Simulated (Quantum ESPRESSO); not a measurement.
# Moments of KCrF3 from a parallel start

Wanted: the size of the moments of KCrF3 in the parallel state.

Method: PBE with U = 3.5 eV on Cr d (ortho-atomic projectors); plane waves with GBRV 1.5 PBE potentials, no spin-orbit coupling, in Quantum ESPRESSO 7.5.

**1. The structure**

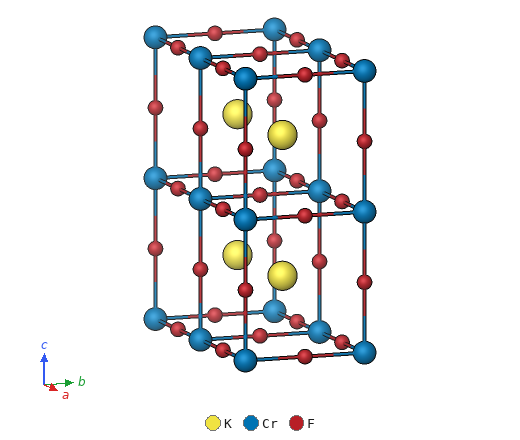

The cell as given, slightly off an axis (potassium yellow, chromium blue, fluorine red). 2×1×2 cells are drawn. Some periodic images of atoms are drawn too.

The cell comes from Materials Project 2023-11-01, a database of computed structures, and need not be the stable phase.

**2. Run 1, typed as ferro +**

The signs are those of the starting moments on the seeded atoms, the atoms that are given a moment.

Contents of pw.in:

```
&CONTROL
  calculation = 'scf'
  prefix = 'pwscf'
  outdir = './tmp'
  pseudo_dir = './pseudo'
  disk_io = 'nowf'
/
&SYSTEM
  ibrav = 0
  nat = 5
  ntyp = 3
  ecutwfc = 40
  ecutrho = 280
  nbnd = 33
  occupations = 'smearing'
  smearing = 'fd'
  degauss = 0.00734986
  nspin = 2
  starting_magnetization(1) = 0
  starting_magnetization(2) = 0.2143
  starting_magnetization(3) = 0
/
&ELECTRONS
  conv_thr = 1d-08
  electron_maxstep = 150
  mixing_beta = 0.3
/
ATOMIC_SPECIES
K      39.0983 k_pbe_v1.4.uspp.F.UPF
Cr     51.9961 cr_pbe_v1.5.uspp.F.UPF
F      18.9984 f_pbe_v1.4.uspp.F.UPF
CELL_PARAMETERS angstrom
   4.0936100000    0.0000000000    0.0000000000
   0.0000000000    4.0936100000    0.0000000000
   0.0000000000    0.0000000000    4.6006370000
ATOMIC_POSITIONS crystal
K       0.5000000000    0.5000000000    0.5000000000
Cr      0.0000000000    0.0000000000    0.0000000000
F       0.0000000000    0.0000000000    0.5000000000
F       0.0000000000    0.5000000000    0.0000000000
F       0.5000000000    0.0000000000    0.0000000000
K_POINTS automatic
6 6 6 0 0 0
HUBBARD {ortho-atomic}
U Cr-3d 3.5000
```

On the command line:

```console
$ OMP_NUM_THREADS=1 mpirun -n 2 pw.x -nk 2 -in pw.in > pw.out
```

Log:

```text
Program PWSCF v.7.5 starts

     Message from routine setup:
     using ibrav=0 with symmetry is DISCOURAGED, use correct ibrav instead

     K-points division:     npool     =       2
     Subspace diagonalization in iterative solution of the eigenvalue problem:

     G-vector sticks info
     --------------------
     sticks:   dense  smooth     PW     G-vecs:    dense   smooth      PW
     Sum        1329     761    241                41183    17771    3035

     Using Slab Decomposition

     bravais-lattice index     =            0
     lattice parameter (alat)  =       7.7358  a.u.
     unit-cell volume          =     520.2685 (a.u.)^3
     number of atoms/cell      =            5
     number of atomic types    =            3
     number of electrons       =        44.00
     number of Kohn-Sham states=           33
     kinetic-energy cutoff     =      40.0000  Ry
     charge density cutoff     =     280.0000  Ry
     scf convergence threshold =      1.0E-08
     mixing beta               =       0.3000
     number of iterations used =            8  plain     mixing
     Exchange-correlation=  SLA  PW   PBX  PBC
                           (   1   4   3   4   0   0   0)
     Hubbard projectors: ortho-atomic
     Hubbard parameters of DFT+U (Dudarev formulation) in eV:
     U(Cr-3d) =  3.5000

     Internal variables: lda_plus_u =T, lda_plus_u_kind = 0

     Internal variables: orbital_resolved =F, hub_pot_fix =F, apply_U = F

     celldm(1)=   7.735802  celldm(2)=   0.000000  celldm(3)=   0.000000
     celldm(4)=   0.000000  celldm(5)=   0.000000  celldm(6)=   0.000000

     crystal axes: (cart. coord. in units of alat)
               a(1) = (   1.000000   0.000000   0.000000 )
               a(2) = (   0.000000   1.000000   0.000000 )
               a(3) = (   0.000000   0.000000   1.123858 )

     reciprocal axes: (cart. coord. in units 2 pi/alat)
               b(1) = (  1.000000  0.000000  0.000000 )
               b(2) = (  0.000000  1.000000  0.000000 )
               b(3) = (  0.000000  0.000000  0.889792 )

     PseudoPot. # 1 for K  read from file:
     k_pbe_v1.4.uspp.F.UPF
     Pseudo is Ultrasoft + core correction, Zval =  9.0
     Generated by new atomic code, or converted to UPF format
     Using radial grid of  841 points,  6 beta functions with:
                l(1) =   0
                l(2) =   0
                l(3) =   1
                l(4) =   1
                l(5) =   2
                l(6) =   2
     Q(r) pseudized with  6 coefficients,  rinner =    1.500   1.500   1.500
                                                       1.500   1.500

     PseudoPot. # 2 for Cr read from file:
     cr_pbe_v1.5.uspp.F.UPF
     Pseudo is Ultrasoft + core correction, Zval = 14.0
     Generated by new atomic code, or converted to UPF format
     Using radial grid of  857 points,  6 beta functions with:
                l(1) =   0
                l(2) =   0
                l(3) =   1
                l(4) =   1
                l(5) =   2
                l(6) =   2
     Q(r) pseudized with  8 coefficients,  rinner =    0.950   0.950   0.950
                                                       0.950   0.950

     PseudoPot. # 3 for F  read from file:
     f_pbe_v1.4.uspp.F.UPF
     Pseudo is Ultrasoft, Zval =  7.0
     Generated by new atomic code, or converted to UPF format
     Using radial grid of  799 points,  4 beta functions with:
                l(1) =   0
                l(2) =   0
                l(3) =   1
                l(4) =   1
     Q(r) pseudized with  8 coefficients,  rinner =    0.950   0.950   0.950

     atomic species   valence    mass     pseudopotential
     K                 9.00    39.09830     K ( 1.00)
     Cr               14.00    51.99610     Cr( 1.00)
     F                 7.00    18.99840     F ( 1.00)

     Starting magnetic structure
     atomic species   magnetization
     K               0.000
     Cr              0.214
     F               0.000

     16 Sym. Ops., with inversion, found

   Cartesian axes

     site n.     atom                  positions (alat units)
         1        K      tau(   1) = (   0.5000000   0.5000000   0.5619291  )
         2        Cr     tau(   2) = (   0.0000000   0.0000000   0.0000000  )
         3        F      tau(   3) = (   0.0000000   0.0000000   0.5619291  )
         4        F      tau(   4) = (   0.0000000   0.5000000   0.0000000  )
         5        F      tau(   5) = (   0.5000000   0.0000000   0.0000000  )

     number of k points=    40  Fermi-Dirac smearing, width (Ry)=  0.0073
                       cart. coord. in units 2pi/alat
        k(    1) = (   0.0000000   0.0000000   0.0000000), wk =   0.0046296
        k(    2) = (   0.0000000   0.0000000   0.1482987), wk =   0.0092593
        k(    3) = (   0.0000000   0.0000000   0.2965973), wk =   0.0092593
        k(    4) = (   0.0000000   0.0000000  -0.4448960), wk =   0.0046296
        k(    5) = (   0.0000000   0.1666667   0.0000000), wk =   0.0185185
        [... 35 further k-points ...]

     Dense  grid:    41183 G-vectors     FFT dimensions: (  45,  45,  48)

     Smooth grid:    17771 G-vectors     FFT dimensions: (  32,  32,  36)

     Check: negative core charge=   -0.000003
     Generating pointlists ...
     new r_m :   0.2917 (alat units)  2.2564 (a.u.) for type    1
     new r_m :   0.2063 (alat units)  1.5955 (a.u.) for type    2
     new r_m :   0.2063 (alat units)  1.5955 (a.u.) for type    3

     Initial potential from superposition of free atoms

     starting charge      42.4966, renormalised to      44.0000

     negative rho (up, down):  1.082E-03 6.987E-04

     STARTING HUBBARD OCCUPATIONS:

     =================== HUBBARD OCCUPATIONS ===================
     ------------------------ ATOM    2 ------------------------
     Tr[ns(  2)] (up, down, total) =   3.40000  0.00000  3.40000
     Atomic magnetic moment for atom   2 =   3.40000
     [... lines left out ...]
     Number of occupied Hubbard levels =    3.4000

     Atomic wfc used for Hubbard projectors are orthogonalized

     Starting wfcs are   30 randomized atomic wfcs +    3 random wfcs

     Self-consistent Calculation

     iteration #  1     ecut=    40.00 Ry     beta= 0.30
     Davidson diagonalization with overlap
     ethr =  1.00E-02,  avg # of iterations =  6.4

     =================== HUBBARD OCCUPATIONS ===================
     ------------------------ ATOM    2 ------------------------
     Tr[ns(  2)] (up, down, total) =   4.09282  0.18314  4.27596
     Atomic magnetic moment for atom   2 =   3.90968
     [... lines left out ...]
     Number of occupied Hubbard levels =    4.2760

     Threshold (ethr) on eigenvalues was too large:
     Diagonalizing with lowered threshold

     Davidson diagonalization with overlap
     ethr =  4.46E-04,  avg # of iterations =  2.9

     negative rho (up, down):  5.492E-04 1.137E-03

     total energy              =    -378.66321211 Ry
     estimated scf accuracy    <       0.20364371 Ry

     total magnetization       =     4.00 Bohr mag/cell
     absolute magnetization    =     4.06 Bohr mag/cell

     iteration #  2     ecut=    40.00 Ry     beta= 0.30
     Davidson diagonalization with overlap
     ethr =  4.63E-04,  avg # of iterations =  2.7

     negative rho (up, down):  1.612E-05 1.634E-03

     total energy              =    -378.68745614 Ry
     estimated scf accuracy    <       0.08446503 Ry

     total magnetization       =     4.00 Bohr mag/cell
     absolute magnetization    =     4.06 Bohr mag/cell

     iteration #  3     ecut=    40.00 Ry     beta= 0.30
     Davidson diagonalization with overlap
     ethr =  1.92E-04,  avg # of iterations =  5.0

     negative rho (up, down):  0.000E+00 4.207E-03

     total energy              =    -378.70199956 Ry
     estimated scf accuracy    <       0.03102375 Ry

     total magnetization       =     4.00 Bohr mag/cell
     absolute magnetization    =     4.06 Bohr mag/cell

     [... further iterations left out ...]

     iteration #  8     ecut=    40.00 Ry     beta= 0.30
     Davidson diagonalization with overlap
     ethr =  2.46E-08,  avg # of iterations =  2.4

     negative rho (up, down):  0.000E+00 5.413E-03

     total energy              =    -378.70801013 Ry
     estimated scf accuracy    <       0.00000047 Ry

     total magnetization       =     4.00 Bohr mag/cell
     absolute magnetization    =     4.05 Bohr mag/cell

     iteration #  9     ecut=    40.00 Ry     beta= 0.30
     Davidson diagonalization with overlap
     ethr =  1.06E-09,  avg # of iterations =  4.0

     negative rho (up, down):  0.000E+00 5.413E-03

     total energy              =    -378.70801182 Ry
     estimated scf accuracy    <       0.00000015 Ry

     total magnetization       =     4.00 Bohr mag/cell
     absolute magnetization    =     4.05 Bohr mag/cell

     iteration # 10     ecut=    40.00 Ry     beta= 0.30
     Davidson diagonalization with overlap
     ethr =  3.32E-10,  avg # of iterations =  2.5

     negative rho (up, down):  0.000E+00 5.410E-03

     total energy              =    -378.70801262 Ry
     estimated scf accuracy    <       0.00000004 Ry

     total magnetization       =     4.00 Bohr mag/cell
     absolute magnetization    =     4.05 Bohr mag/cell

     iteration # 11     ecut=    40.00 Ry     beta= 0.30
     Davidson diagonalization with overlap
     ethr =  1.02E-10,  avg # of iterations =  2.4

     negative rho (up, down):  0.000E+00 5.410E-03

     Magnetic moment per site  (integrated on atomic sphere of radius R)
     atom   1 (R=0.292)  charge=  7.6519  magn=  0.0011
     atom   2 (R=0.206)  charge= 11.1610  magn=  3.2038
     atom   3 (R=0.206)  charge=  6.5697  magn=  0.0435
     atom   4 (R=0.206)  charge=  6.6130  magn=  0.0166
     atom   5 (R=0.206)  charge=  6.6130  magn=  0.0166

     End of self-consistent calculation

     =================== HUBBARD OCCUPATIONS ===================
     ------------------------ ATOM    2 ------------------------
     Tr[ns(  2)] (up, down, total) =   4.09079  0.19927  4.29006
     Atomic magnetic moment for atom   2 =   3.89153
     [... lines left out ...]
     Number of occupied Hubbard levels =    4.2901

     [... lines left out ...]
     the Fermi energy is     7.2492 ev

!    total energy              =    -378.70801331 Ry
     estimated scf accuracy    <          3.5E-09 Ry
     smearing contrib. (-TS)   =      -0.00001352 Ry
     internal energy E=F+TS    =    -378.70799979 Ry

     The total energy is F=E-TS. E is the sum of the following terms:
     one-electron contribution =    -217.35470349 Ry
     hartree contribution      =     128.09686021 Ry
     xc contribution           =     -59.99922949 Ry
     ewald contribution        =    -229.49439428 Ry
     Hubbard energy            =       0.04346727 Ry

     total magnetization       =     4.00 Bohr mag/cell
     absolute magnetization    =     4.05 Bohr mag/cell

     convergence has been achieved in  11 iterations

=------------------------------------------------------------------------------=
   JOB DONE.
=------------------------------------------------------------------------------=
```

Run time: 29 s. Hardware: 2 MPI ranks of AMD EPYC 9R45, shared host; peak memory 0.42 GiB; 58 s of CPU time.

Spin moment in the atom's sphere by atom:

```
atom  spin moment in the atom's sphere (μB)
  K1                                   0.00
 Cr2                                   3.20
  F3                                   0.04
  F4                                   0.02
  F5                                   0.02
```

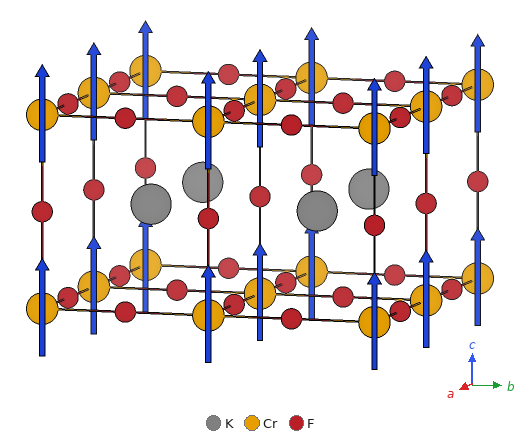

Spin moment in the atom's sphere as arrows, the longest 3.20 μB. Up and down stand for the sign. Arrows give size and sign along the axis of quantisation, drawn up and down the page. 2×2×1 cells are drawn. Some periodic images of atoms are drawn too.

Numbers from this step:

```
smearing term TS       : 1.84e-4 eV
magnetization          : 4 μB
absolute magnetization : 4.051 μB
final state            : ferromagnetic
```

[end of part 1 of 2]

[Logs and program files are shortened in this print: banners, set-up blocks, solver, clock and traceback lines can be left out without a mark of their own.]

[Logs are printed without paths, hosts, clocks, repeated set-up lines and the standing remarks that a program may print on its own settings, such as how far it seeks lower states.]

[Hosts, paths, dates, database ids (printed as entryN), source tags and the programs' standing remarks are cut or masked in the printed files.]

[Where a cell is said to come from a database of computed structures, the database is the Materials Project.]
